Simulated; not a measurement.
# Quasiparticle gap of H6PbCNCl3 (Pm)

How far does one-shot GW move the r2SCAN gap of H6PbCNCl3 (Pm)?

Calculated with an electronic-structure code; r2SCAN, then G0W0 on it, plane waves, PAW.

### Step 1. The starting structure

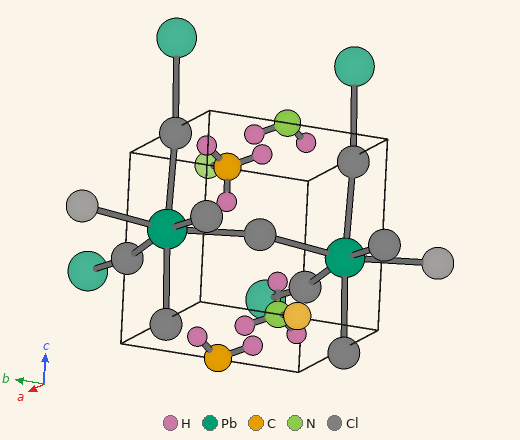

The cell as given, from a free direction (hydrogen pink, lead teal, carbon orange, nitrogen green, chlorine grey). Some periodic images of atoms are drawn too.

The cell and positions are those that the Materials Project relaxed with its own functionals (PBE, PBE+U or r2SCAN), kept fixed. Spin-orbit coupling is left out unless a step names it. The default PAW set here is soft_2. Its files were made with PBE.

### Step 2. The r2SCAN band structure

Levels along a band path and on the mesh show where this functional puts the band edges.

This step: DFT, r2SCAN, plane waves, PAW.

The input, input.yaml:

```yaml
crystal:
  lattice:
    - [5.752832, 0.0, 0.0]
    - [0.0, 5.764671, 0.0]
    - [-0.002604, 0.0, 5.855201]
  atoms:
    - { symbol: H, position: [0.879476, 0.5, 0.790423] }
    - { symbol: H, position: [0.813252, 0.344072, 0.047387] }
    - { symbol: H, position: [0.813252, 0.655928, 0.047387] }
    - { symbol: H, position: [0.229661, 0.354316, 0.978538] }
    - { symbol: H, position: [0.229661, 0.645684, 0.978538] }
    - { symbol: H, position: [0.170957, 0.5, 0.216412] }
    - { symbol: Pb, position: [0.473988, 0.0, 0.483874] }
    - { symbol: C, position: [0.894268, 0.5, 0.976848] }
    - { symbol: "N", position: [0.144932, 0.5, 0.040731] }
    - { symbol: Cl, position: [0.427891, 0.0, 0.975558] }
    - { symbol: Cl, position: [0.429192, 0.5, 0.520036] }
    - { symbol: Cl, position: [0.971826, 0.0, 0.43966] }
kpoints:
  mp_grid: { grid: [4, 4, 4] }
  band_path:
    path:
      - [0.0, 0.0, 0.0]
      - [0.0, 0.5, 0.0]
      - [0.0, 0.5, 0.5]
      - [0.0, 0.0, 0.5]
      - [0.0, 0.0, 0.0]
      - [-0.5, 0.0, 0.5]
      - [-0.5, 0.5, 0.5]
      - [0.0, 0.5, 0.0]
      - [-0.5, 0.5, 0.0]
      - [-0.5, 0.0, 0.0]
      - [0.0, 0.0, 0.0]
    npoints: 10
hamiltonian:
  xc: r2scan
scf:
  occupations: { method: fermi_dirac, width: 0.02 }
  n_extra_bands: 8
output:
  eigenvalues: true
  write_density: true
  write_potential: true
  elf: true
  volumetric_format: npy
```

Started as:

```console
$ dft run input.yaml --threads 3 --pin off --max-ram 92160MiB --backend cuda --events-out ev --progress --plain --runs-dir out --devices 1 --max-vram 13GiB
```

Numbers of over 12 decimals in the logs are rounded to 6 here.

Log:

```text
scf.n_extra_bands = 8 over 25 filled bands (N_el = 50.0): the run solves 33 bands
GPUs: using 1 of 1 available (devices: 1).
Engine: dft, x86_64-unknown-linux-gnu
Pseudopotentials: kind: paw
Pseudopotential: H, paw, valence charge 1, recommended cutoff 500 eV (meta_gga), H.paw
Pseudopotential: Pb, paw, valence charge 14, recommended cutoff 500 eV (meta_gga), Pb.paw
Pseudopotential: C, paw, valence charge 4, recommended cutoff 500 eV (meta_gga), C.paw
Pseudopotential: N, paw, valence charge 5, recommended cutoff 500 eV (meta_gga), N.paw
Pseudopotential: Cl, paw, valence charge 7, recommended cutoff 500 eV (meta_gga), Cl.paw
Functional definition: r2SCAN
  parameter k0 = 0.174
  parameter k1 = 0.065
  parameter a1 = 4.9479
  exchange = r2scan_x(k0 = k0, k1 = k1, a1 = a1)
  correlation = r2scan_c
device memory: the entry about to start is reckoned to put 3.5 GiB on a device that reports 43.1 GiB free (of which the cap on the GPU budget leaves the run 13.0 GiB)
GPU FFT provider: cuFFT
GPU libraries: cuBLAS 13.8.2, cuFFT 12.4.0, cuSOLVER 12.3.4
Crystal: 12 atoms, lattice volume = 194.177 Å³
Basis set: ecut = 500 eV, 4961 PW (Γ), exchange–correlation on 180×180×180 points (64 copies of the dense FFT grid, shifted against one another)
Bands: 33, of which v1, the nominal top of the filled ones, is band 25 counted from 1 (24 counted from 0)
Symmetry: 2 space group operations
Space group: Pm (ITA 6), of the structure as read, at distance tolerance 5.8e-5 Å
k-points: 30 of 64 (time reversal used)
Non-local potential: H, projectors of the file, l = 0: 2, l = 1: 1
Non-local potential: Pb, projectors of the file, l = 0: 2, l = 1: 2, l = 2: 2, l = 3: 2
Non-local potential: C, projectors of the file, l = 0: 2, l = 1: 2, l = 2: 1
Non-local potential: N, projectors of the file, l = 0: 2, l = 1: 2, l = 2: 1
Non-local potential: Cl, projectors of the file, l = 0: 2, l = 1: 2, l = 2: 2
PAW form: soft (Blöchl's): semilocal exchange-correlation on the pseudo side does not see the compensation charge
PAW frozen core: Pb, regenerated for the run's functional (the file was generated under x = pbe(κ = 0.804, μ = 0.219515), c = pbe(β = 0.066725))
PAW frozen core: C, regenerated for the run's functional (the file was generated under x = pbe(κ = 0.804, μ = 0.219515), c = pbe(β = 0.066725))
PAW frozen core: N, regenerated for the run's functional (the file was generated under x = pbe(κ = 0.804, μ = 0.219515), c = pbe(β = 0.066725))
PAW frozen core: Cl, regenerated for the run's functional (the file was generated under x = pbe(κ = 0.804, μ = 0.219515), c = pbe(β = 0.066725))
PAW one-centre angular grid: H, 302 points (default); XC on 160 Gauss nodes
PAW one-centre angular grid: Pb, 590 points (default); XC on 160 Gauss nodes
PAW one-centre angular grid: C, 302 points (default); XC on 239 of its mesh's 2573 points in the sphere
PAW one-centre angular grid: N, 302 points (default); XC on 160 Gauss nodes
PAW one-centre angular grid: Cl, 302 points (default); XC on 160 Gauss nodes
Initial density: superposition of atomic densities (neutral atoms: chi_scale 0, normalization atom), corrected by the library's trained network
Initial wavefunctions: pseudopotential atomic-orbital guess
GPU buffer pool allocated for 91125 grid points (all kernels)
GPU transforms: local potential and band sums: pruned to the plane-wave sphere, on 45×45×45
Functional: x = r2scan, c = r2scan; τ floored in thin density (d = 2e-4 eV/Å³)
SCF iter   1: F=—  HF=-15911.957719 eV  |F-HF|=—  |Δ(HF+E_count)|=         —  Δρ=4.74e-3  dr2=2.67e-2  dr2_τ=4.44e-1  ethr=1.77e-3  ⟨swp⟩=9.2  Hψ=5736  notcnv=0
preconditioner: auto → Resta (q_TF=auto, 2.176 Å⁻¹)  ε∞=2.6  [insulator: Δε(μ)=2.941 eV  Ē_g=14.612 eV  σ=0.020 eV  W_gap=1.00  n_scr=28 (ndim 8)  ℏωp=18.5 eV  f_vac=0.116  D(μ)=0.00/eV (n_scr^D=0)  ε∞_Penn≈2.6]
SCF iter   2: F=—  HF=-15911.783205 eV  |F-HF|=—  |Δ(HF+E_count)|=   1.75e-1  Δρ=2.52e-3  dr2=8.27e-3  dr2_τ=3.44e-4  ethr=5.35e-5  ⟨swp⟩=3.0  Hψ=2178  notcnv=0  defer=120
SCF iter   3: F=—  HF=-15911.780845 eV  |F-HF|=—  |Δ(HF+E_count)|=   2.36e-3  Δρ=6.15e-4  dr2=6.95e-4  dr2_τ=1.31e-4  ethr=1.65e-5  ⟨swp⟩=2.1  Hψ=1472  notcnv=0  defer=120
SCF iter   4: F=—  HF=-15911.780819 eV  |F-HF|=—  |Δ(HF+E_count)|=   2.60e-5  Δρ=1.37e-4  dr2=4.65e-5  dr2_τ=8.09e-6  ethr=1.39e-6  ⟨swp⟩=2.4  Hψ=1659  notcnv=0  defer=120
SCF iter   5: F=—  HF=-15911.780856 eV  |F-HF|=—  |Δ(HF+E_count)|=   3.72e-5  Δρ=4.03e-5  dr2=4.95e-6  dr2_τ=2.60e-7  ethr=9.31e-8  ⟨swp⟩=2.0  Hψ=1470  notcnv=0  defer=120
SCF iter   6: F=—  HF=-15911.780860 eV  |F-HF|=—  |Δ(HF+E_count)|=   3.80e-6  Δρ=1.77e-5  dr2=7.84e-7  dr2_τ=8.65e-8  ethr=9.90e-9  ⟨swp⟩=2.0  Hψ=1620  notcnv=0  defer=120
SCF iter   7: F=—  HF=-15911.780860 eV  |F-HF|=—  |Δ(HF+E_count)|=   1.82e-7  Δρ=7.17e-6  dr2=1.03e-7  dr2_τ=1.42e-8  ethr=1.57e-9  ⟨swp⟩=2.0  Hψ=1597  notcnv=0  defer=120
SCF iter   8: F=-15911.780860 eV  HF=-15911.780860 eV  |F-HF|=6.01e-9  |Δ(HF+E_count)|=   2.78e-8  Δρ=1.31e-6  dr2=4.52e-9  dr2_τ=2.53e-10  ethr=2.00e-10  ⟨swp⟩=10.1  Hψ=3590  notcnv=0
SCF 1 converged in 8 iterations: F = -15911.780860 eV  dr2 = 4.52e-9
  greatest PAW one-centre occupation: 0.982 electrons in one spin orbital (limit 2), on the Pb atom at site 6 (counted from 0), in its partial waves of l = 2
device memory: the entry about to start is reckoned to put 2.7 GiB on a device that reports 44.8 GiB free (of which the cap on the GPU budget leaves the run 13.0 GiB)
NSCF: frozen V_eff on 101 k-points
SCF converged after 8 iterations
Free energy (F): -15911.780860 eV
Harris-Foulkes:  -15911.780860 eV  (|F-HF|=6.01e-9)
Internal energy: -15911.780860 eV  (E = F + TS)
E sigma→0 (E₀):  -15911.780860 eV
Fermi energy:    2.910858 eV
--- Per-component energies (eV) ---
  E_band       = -370.413268
  E_kinetic    = 1071.263676
  E_local      = -3122.848806  (includes V_loc(G=0)·N_el)
  E_nonlocal   = 517.740983
  E_hartree    = 1123.363727
  E_xc         = -680.538128
  E_vxc        = -774.936344  (∫ρ·V_xc dr)
  E_paw        = -12662.990933  (= ΣΔE_a)
  E_vpaw       = -353.890955  (= ΣTr[D̂ρ^β])
  E_aug_tail   = -0.002660  (compensation charges beyond the density's cutoff)
  E_vtau       = 45.533323  (kinetic-family band-sum trace: ∫τ·v_τ [+ j·A + Jᵃ·Aᵃ] dr)
  E_ewald      = -2158.270663
  E_core_change = 0.501944  (= ΣΔE_core)
  E_smearing   = -0.000000  (= −TS)
  E_closure    = -0.000000  (closes the sum)
  Σ components = -15911.780860   (vs F -15911.780860, Δ=0.00e0)
--- Band table (eV; the first three rows and the last of 30) ---
  k-point 0: bands = [... 21 lower, -0.5488, -0.4153, -0.0849, -0.0561, 6.3396, 7.3415, 7.5292, 7.9625, ... 4 higher]
  k-point 1: bands = [... 21 lower, -0.5337, -0.3814, -0.0924, -0.0457, 6.2089, 6.7991, 7.3491, 7.8583, ... 4 higher]
  k-point 2: bands = [... 21 lower, -0.3666, -0.3448, -0.1002, 0.0992, 5.0888, 7.2275, 7.4221, 7.7257, ... 4 higher]
  k-point 29: bands = [... 21 lower, -0.3908, 0.0818, 0.0932, 1.4383, 4.3876, 4.4168, 4.6459, 7.7704, ... 4 higher]
```

Elapsed: 6.6 s, on 1 × NVIDIA H100 80GB HBM3 (shared by 6 runs) with 3 threads of AMD EPYC 7R13 (Zen 3), shared host; peak memory 1.3 GiB; 9.2 s of CPU time.

The column dr2 measures how far the density is from self-consistency, as an energy; F and HF (Harris–Foulkes) agree once it is small.

This step gave:

* filled bands: 25
* gap: 2.943 eV
* valence top at: E
* conduction bottom at: k = (-0.500, 0.450, 0.500)
* least direct gap: 2.949 eV

Over mesh and path the gap is 2.943 eV, from k = (-0.500, 0.500, 0.500) to k = (-0.500, 0.450, 0.500). The least direct gap found is 2.949 eV, at k = (-0.500, 0.500, 0.500). On the 4×4×4 mesh alone the same run gives 2.949 eV, so that mesh misses an edge of r2SCAN: 2.949 − 2.943 = +0.006 eV.

Electronic bands along the path, in eV, zero at the top of the highest nominally filled band:

```tsv
point	band 22	band 23	band 24	band 25	band 26	band 27	band 28	band 29
Γ	-1.99	-1.85	-1.52	-1.49	4.90	5.90	6.09	6.52
Z	-1.86	-1.69	-1.52	-1.29	3.79	5.54	6.15	6.31
D	-1.85	-1.66	-1.66	-0.75	3.31	3.40	5.82	6.71
B	-1.80	-1.78	-1.54	-1.34	3.65	5.79	5.98	6.29
Γ	-1.99	-1.85	-1.52	-1.49	4.90	5.90	6.09	6.52
A	-2.00	-1.66	-1.35	-0.52	3.29	3.53	5.44	6.11
E	-1.83	-1.36	-1.35	0.00	2.95	2.98	3.21	6.33
Z	-1.86	-1.69	-1.52	-1.29	3.79	5.54	6.15	6.31
C2	-1.99	-1.66	-1.34	-0.40	3.36	3.51	5.37	6.30
Y2	-1.88	-1.63	-1.60	-0.93	3.83	5.20	5.73	5.74
Γ	-1.99	-1.85	-1.52	-1.49	4.90	5.90	6.09	6.52
```

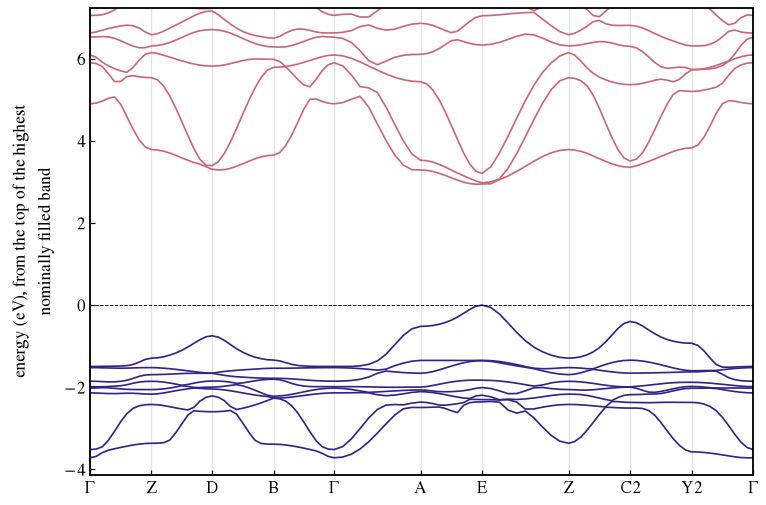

Electronic bands along the path; lines of filled and empty bands in two colours.

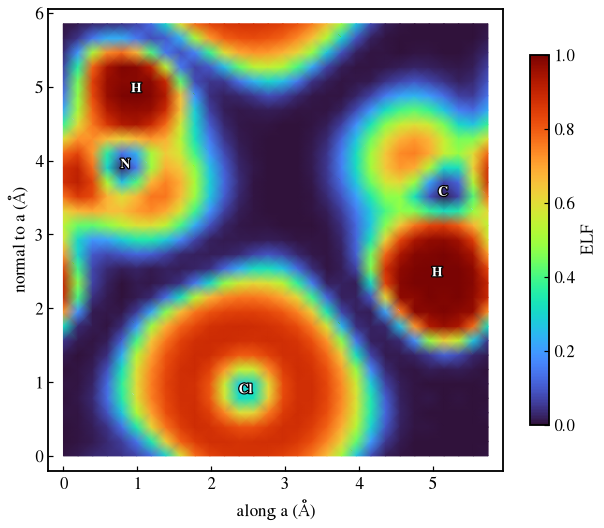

ELF in the ac plane at fractional y = 0.500, with atoms of H and C and N and Cl within 0.2 Å of it. It is the smooth field of the valence electrons, not physical close to the nuclei. The map starts off the cell's origin, so that atoms lie inside it.

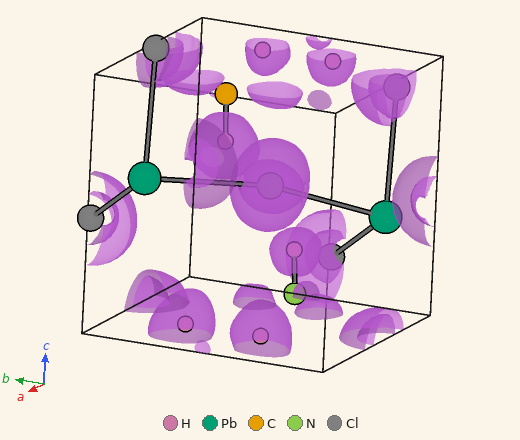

Surface of ELF = 0.85. Bonds to atoms that aren't drawn are left out.

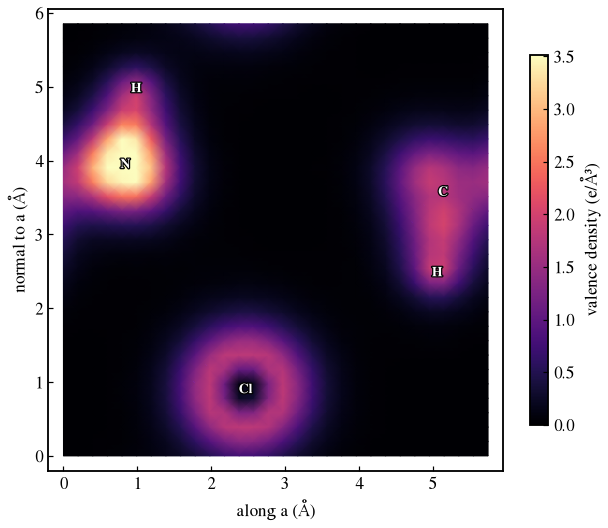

Valence density in the ac plane at fractional y = 0.500, with atoms of H and C and N and Cl within 0.2 Å of it. It is the smooth field of the valence electrons, not physical close to the nuclei. The map starts off the cell's origin, so that atoms lie inside it.

(Part 1 of 2 ends here.)

[Paths, hosts, dates, memory and timing lines, banners, echoed tables and standing remarks are left out of the program output.]

[Logs are printed without paths, hosts, clocks, repeated set-up lines and the standing remarks that a program may print on its own settings, such as how far it seeks lower states.]

[Runs of the session that timed out or met a known fault of the program may be left out.]

[Cells called generated may have been cut or substituted from an entry of the Crystallography Open Database or the Materials Project.]

[Hosts, paths, dates, database ids (printed as entryN), source tags and the programs' standing remarks are cut or masked in the printed files.]

[Where an RPA ε∞ is given, it is that of the G0W0 mesh and is not shown converged in it. Names of k-points follow the symmetry that the program found, which can be lower than the space group named. Band edges on a path are those of the sampled points; other points can move an edge, and change direct to indirect where valleys lie close.]

[Hybrid gaps are those of their k-mesh and are not shown converged in it.]
